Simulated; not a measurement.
# Ni₂SiO₄: crystal structure

Ni₂SiO₄, cubic, space group Fd3̄m (No. 227); a = 8.019 Å. Cell and atoms were relaxed with PBEsol.

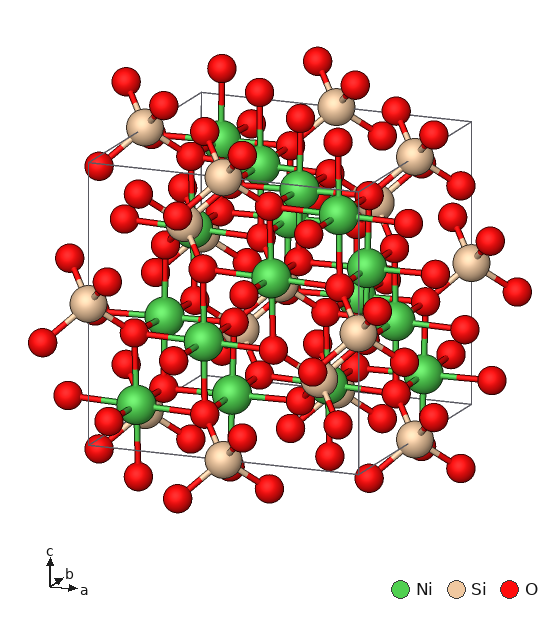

Thin lines mark the conventional cell. Atoms beyond the cell are drawn where they complete the neighbours of those inside.

Around each Ni lie six O, at the corners of an octahedron, 2.05 Å away. Each Si has four O neighbours, 1.66 Å away, at the corners of a regular tetrahedron. The NiO₆ octahedra share edges with one another. No two SiO₄ tetrahedra have an atom in common. Each O is bound to three Ni and one Si. Taken together, the bonds run through the whole crystal in three dimensions.

With 8 formula units in a cell of 515.6 Å³ the density is 5.40 g/cm³.

Run time: 43 s on 4 threads of Arm Neoverse V1, shared host (cell relaxation, PBEsol, spin-polarised, SiNi2O4, 14 atoms, k-mesh 4×4×4, cutoff 420 eV).
